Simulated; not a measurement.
# Al2O3 (R-3c): Si_O, q = 0, part 2 of 2

Wanted: the geometry of Si_O at charge 0 in Al2O3 (R-3c), and the states that it brings. We take a cell of 80 host atoms with 1 O taken out and 1 Si put in.

Plane-wave PAW DFT, PBEsol; relaxation and single points of a defect supercell.

So far: The structure; Relaxing the atoms, PBEsol.

**3. Single point on the relaxed structure**

Level of this step: plane-wave PAW DFT, PBEsol; single point of a neutral defect supercell on the structure relaxed with PBEsol; PAW set soft_1.

Defect states can disperse in a cell of this size, so the energy is taken again at a 2×2×2 shifted mesh, on the relaxed structure. This run also reports how far each state near the gap is spread.

The sampling is now a 2×2×2 shifted mesh.

The input, q0.point/input.yaml:

```yaml
crystal:
  checkpoint: "../q0.relax.run"
  host: checkpoint
basis:
  ecutwfc: 420
  xc_grid: 2
hamiltonian:
  xc: pbesol
  pseudopotentials: { kind: paw, paw: { folder: soft_1 }, xc_functional: pbe }
kpoints:
  mp_grid: { grid: [2, 2, 2], shift: [0.5, 0.5, 0.5] }
scf:
  occupations: { method: fermi_dirac, width: 0.01 }
  max_iter: 80
output:
  forces: true
  eigenvalues: true
  charged_corrections:
    epsilon: [3.29, 3.29, 3.26]
    static_epsilon: [9.66, 9.66, 11.75]
    defect_position: [0.625, 0.277916, 0.472084]
  eigenstates: { localisation: true }
  populations: true
  band_densities: [{ bands: [v1, v1] }, { bands: [c1, c1] }]
  write_density: true
  write_potential: true
  volumetric_format: npy
  elf: true
checkpoint:
  read: "../q0.relax.run"
  write: "../q0.point.run"
  compress: false
  write_wavefunctions: false
  write_every: 100000
```

The run is started by

```
> dft run input.yaml --threads 4 --pin off --max-ram 7536MiB --backend cpu --events-out ev --progress --plain --runs-dir out
```

Numbers of over 12 decimals in the logs are rounded to 6 here.

The program printed:

```text
[...]
crystal.checkpoint: the structure is that of <dir>, a `relax` run, at its step 9: its result, under pbesol at a charge of 0 e; 80 atoms read, 0 with a starting moment; crystal.structure_sha256 for this input is
[...]
Crystal: 80 atoms, lattice volume = 684.717 Å³
Basis set: ecut = 420 eV, 13355 PW (Γ), exchange–correlation on 144×144×144 points (8 copies of the dense FFT grid, shifted against one another)
Bands: 271, of which v1, the nominal top of the filled ones, is band 191 counted from 1 (190 counted from 0)
Symmetry: 1 space group operations
[...]
k-points: 4 of 8 (time reversal used)
[...]
Stability of the state it starts from, as read at its close in the unpolarized treatment: not read negative (Ritz values of 1 − χ₀K, real part plus size of imaginary part, from 1.1 to 2.1, by its mixing steps under no symmetry)
[...]
iter 1 solved again at ethr=4.99e-7 eV; its pass at ethr=3.10e-3 eV (dr2=1.91e-3 eV) is discarded
[...]
SCF iter   6: F=-43880.346933 eV  HF=-43880.346933 eV  |F-HF|=7.12e-9  |Δ(HF+E_count)|=   7.28e-8  Δρ=2.44e-6  dr2=2.95e-8  ethr=2.62e-11  ⟨swp⟩=15.2  Hψ=8840  notcnv=0
SCF 1 converged in 6 iterations: F = -43880.346933 eV  dr2 = 2.95e-8
[...]
SCF converged after 6 iterations
Free energy (F): -43880.346933 eV
[...]
Internal energy: -43880.346933 eV  (E = F + TS)
E sigma→0 (E₀):  -43880.346933 eV
Fermi energy:    11.540886 eV
[...]
--- Forces (eV/Å), atoms counted from 1 ---
  atom   1  Al    -0.00726728    -0.00248028    -0.00014356
  atom   2  Al    -0.02761275    -0.00281223     0.01021789
  [... 13 atoms left out ...]
  atom  16  O      0.01599729     0.01531157    -0.00062394
  [... 1 atom left out ...]
  atom  18  O      0.00507564     0.02513707     0.01736719
  [... 22 atoms left out ...]
  atom  41  Al     0.01339414     0.01887354     0.00050732
  [... 3 atoms left out ...]
  atom  45  O     -0.00023152    -0.00468011    -0.00868150
  [... 3 atoms left out ...]
  atom  49  Si    -0.02569200     0.03825547    -0.00092377
  [... 3 atoms left out ...]
  atom  53  Al     0.00441044    -0.02106457    -0.01240072
  atom  54  Al     0.01194917    -0.02572022     0.01277887
  [... 2 atoms left out ...]
  atom  57  O      0.00773715     0.00751049     0.00558517
  [... 22 atoms left out ...]
  atom  80  O     -0.02036714    -0.00822260     0.00295161
  max |Σ_I F_I| component: 3.03e-5 eV/Å
--- Band table (eV) ---
[...]
[... further k-points left out ...]
--- Löwdin populations: 80 sites ---
  site symbol       q [e]
     0     Al      1.7407
     1     Al      1.9203
  [... 13 atoms left out ...]
    15      O      6.7888
  [... 1 atom left out ...]
    17      O      6.7808
  [... 22 atoms left out ...]
    40     Al      1.9195
  [... 3 atoms left out ...]
    44      O      6.7413
  [... 3 atoms left out ...]
    48     Si      4.2148
  [... 3 atoms left out ...]
    52     Al      1.8429
    53     Al      1.8426
  [... 2 atoms left out ...]
    56      O      6.7394
  [... 22 atoms left out ...]
    79      O      6.7884
  spilling = 0.008071 (of n_electrons = 382.000000)
--- Band densities, each state counted as filled ---
  window                                       electrons  max residual (eV)  cut levels
  bands: [v1, v1]                               2.000000             2.7e-9           0
  bands: [c1, c1]                               2.000000             6.2e-5           0
```

Run time: 24 s. Hardware: 4 threads of Intel Xeon Gold 6455B (Sapphire Rapids), shared host; peak memory 3.6 GiB; 91 s of CPU time.

In the SCF lines HF is the Harris–Foulkes energy and dr2 the Hartree energy of the density residual, in eV; the loop may stop once dr2 is under the threshold and the program's other checks hold. Hψ counts applications of the Hamiltonian.

Under PBEsol at a 2×2×2 shifted mesh the largest force component on this structure is 0.04 eV/Å.

States next to the filling edge at the first k-point, on the run's own zero (eigenstates.tsv). The participation number counts the atoms that a state is spread over, of 80; bands count from 0.

| spin | band | energy (eV) | occupation | participation | largest share on | share |
| --- | --- | --- | --- | --- | --- | --- |
| both | 185 | 7.457 | 2.00 | 37.7 | O15 | 0.05 |
| both | 186 | 7.521 | 2.00 | 39.9 | O37 | 0.05 |
| both | 187 | 7.603 | 2.00 | 30.9 | O80 | 0.08 |
| both | 188 | 7.696 | 2.00 | 21.7 | O58 | 0.11 |
| both | 189 | 10.538 | 2.00 | 5.7 | Si49 | 0.37 |
| both | 190 | 10.924 | 2.00 | 5.7 | Si49 | 0.38 |
| both | 191 | 12.170 | 0.00 | 4.5 | Si49 | 0.45 |
| both | 192 | 14.139 | 0.00 | 78.0 | O7 | 0.02 |
| both | 193 | 15.542 | 0.00 | 77.0 | O7 | 0.02 |
| both | 194 | 16.129 | 0.00 | 24.5 | Si49 | 0.12 |
| both | 195 | 16.244 | 0.00 | 28.1 | Si49 | 0.12 |

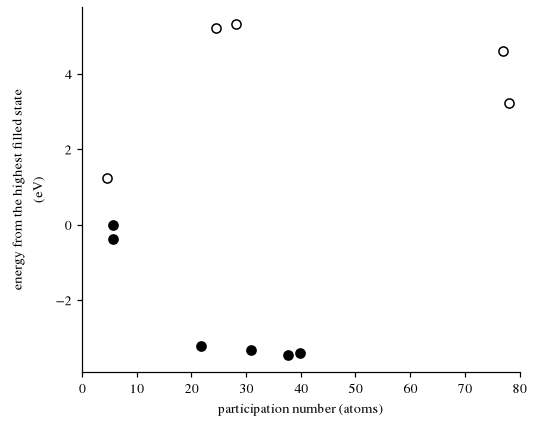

States next to the filling edge at the first k-point: energy against spread. Filled marks are occupied, open marks empty.

Under PBEsol at the first k-point of a 2×2×2 shifted mesh, the highest filled state is spread over 6 of 80 atoms, and the lowest empty one, 1.25 eV above it, is spread over 5 of 80 atoms.

Valence electrons by atom (Löwdin), nearest atoms first, with the excess over far atoms of the same element, which can also hold differences between inequivalent host sites (the log counts sites from 0):

| atom | distance from the centre (Å) | electrons | excess |
| --- | --- | --- | --- |
| Si49 | 0.22 | 4.215 | - |
| Al53 | 2.10 | 1.843 | 0.102 |
| Al54 | 2.11 | 1.843 | 0.101 |
| Al41 | 2.24 | 1.920 | 0.178 |
| Al2 | 2.24 | 1.920 | 0.179 |
| O57 | 2.56 | 6.739 | -0.035 |
| O45 | 2.56 | 6.741 | -0.033 |
| O80 | 2.69 | 6.788 | 0.014 |

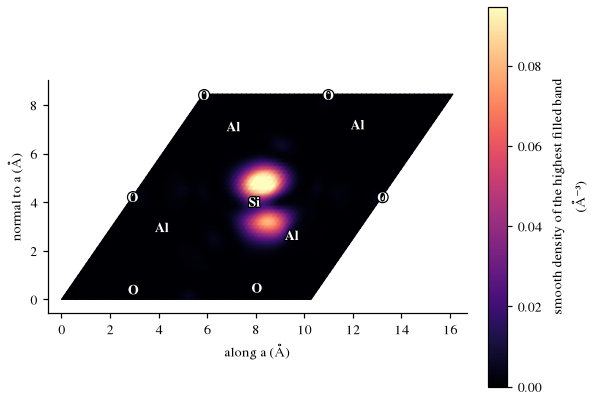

Smooth density of the highest filled band in the ac plane at fractional y = 0.278, through the centre, with atoms of Al and O and Si within 0.45 Å of it.

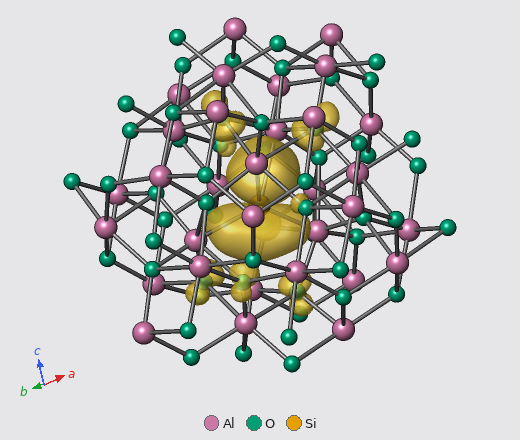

Surface of smooth density of the highest filled band = 0.033 Å⁻³, which holds about 70 % of the integral of its size. Atoms within 5.5 Å of the centre are drawn.

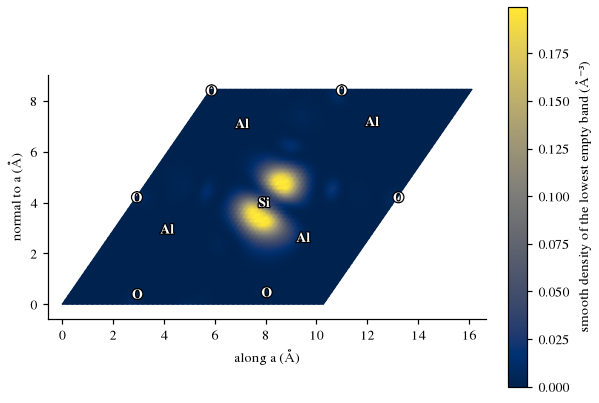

Smooth density of the lowest empty band in the ac plane at fractional y = 0.278, through the centre, with atoms of Al and O and Si within 0.45 Å of it.

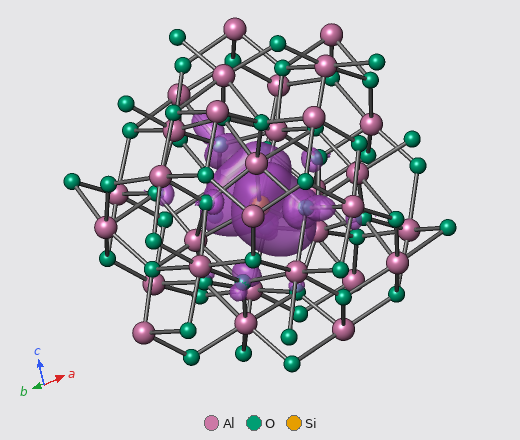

Surface of smooth density of the lowest empty band = 0.029 Å⁻³, which holds about 70 % of the integral of its size. Atoms within 5.5 Å of the centre are drawn.

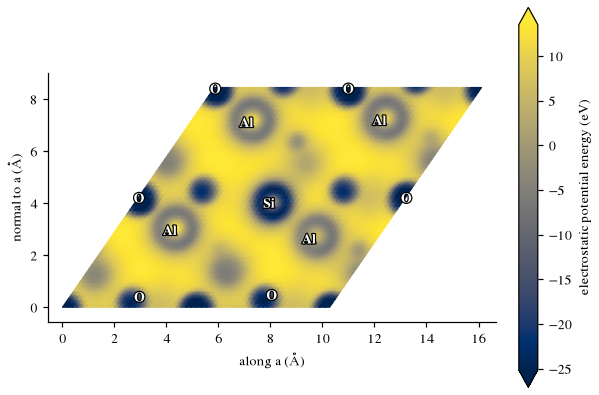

Electrostatic potential energy in the ac plane at fractional y = 0.278, through the centre, with atoms of Al and O and Si within 0.45 Å of it. With pseudopotentials it is smooth inside the atoms' cores, unlike the true potential.

From the caveats of place-levels on the PBEsol run of this state at a 2×2×2 shifted mesh, each cut to its opening words:

- charge 0: its displacements don't fall off away from the defect: farther atoms stand 0.023 Å off the host's places

**4. Outcome**

| Property | Result |
| --- | --- |
| charge | 0 |
| total moment | none, the run has no spin polarisation |
| energy gained in the first finished relaxation of this state as set up | 7.97 eV, from the randomly displaced start |
| largest displacement from the ideal sites | 0.39 Å |
| neighbours of Si49 | Al 2.14, Al 2.14, Al 2.28, Al 2.28, O 2.61, O 2.64 Å |
| move of Si49 off its site | 0.22 Å |
| highest filled state at the first k-point | spread over 6 of 80 atoms |
| lowest empty state at the first k-point | 1.25 eV above it, spread over 5 of 80 atoms |

**Reading.** At charge 0 the cell relaxes by 7.97 eV from its start (a figure that depends in part on that start) in its first finished relaxation; after the last one (PBEsol) atoms stand up to 0.39 Å from the ideal sites; at the first k-point the highest filled state is spread over 6 of 80 atoms and the lowest empty one lies 1.25 eV above it. place-levels (PBEsol) holds charge 0 at 0 μB (lowest) and 2 μB (0.32 eV over the lowest), and puts (+1/0) at 3.78 eV and (0/−1) at 4.40 eV above the valence top, with a gap of 6.04 eV. The energy fell by 7.968 eV from the randomly displaced start; against the sites as typed, Al41 ends farthest off, by 0.39 Å, once the mean shift is taken out. Keep in mind: PBEsol makes the gap too small and tends to spread out bound carriers.

[Logs are printed without paths, hosts, clocks, repeated set-up lines and the standing remarks that a program may print on its own settings, such as how far it seeks lower states.]

[Hosts, paths, dates, database ids (printed as entryN), source tags and the programs' standing remarks are cut or masked in the printed files.]

[A defect's name tells the site on which it was built; relaxed atoms can leave that site.]

[For some hosts the program warned that the k-mesh of the response run may be too coarse for force constants and the static dielectric constant; such warnings are not shown here.]
